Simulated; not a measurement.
# Structure of NbCl₅

NbCl₅ (space group C2/m, No. 12), with a = 19.138 Å, b = 18.116 Å, c = 6.019 Å and β = 90.5°. The picture shows the structure after relaxing cell and atoms with PBEsol.

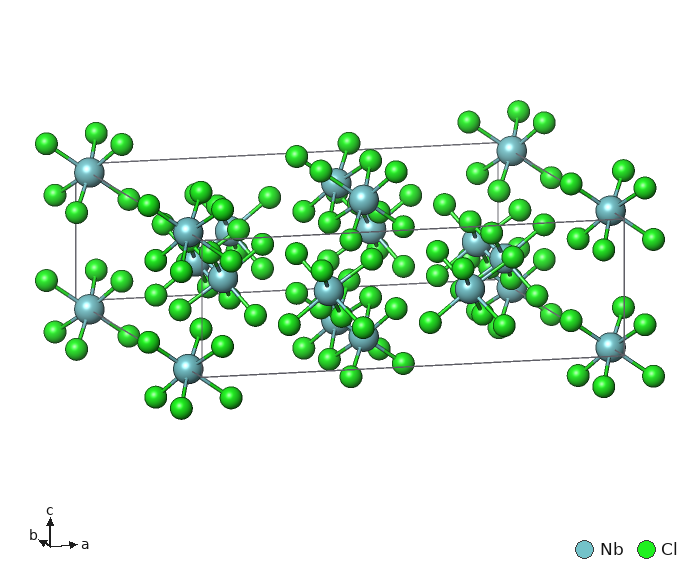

Thin lines mark the conventional cell. Atoms beyond the cell are drawn where they complete the neighbours of those inside.

Around each Nb lie six Cl, at the corners of a distorted octahedron, 2.26–2.54 Å away. The NbCl₆ octahedra share edges with one another. The bonds drawn end within small groups of atoms, which aren't bound to one another.

The conventional cell holds 12 formula units in 2086.9 Å³, which makes a density of 2.58 g/cm³. The run says nothing on whether this crystal structure is the stable one.

The run (cell relaxation, PBEsol, NbCl5, 36 atoms, k-mesh 2×2×5, cutoff 420 eV) took 2.7 min on 4 threads of Intel Xeon Platinum 8259CL at 2.50GHz (Skylake/Cascade Lake), shared host.
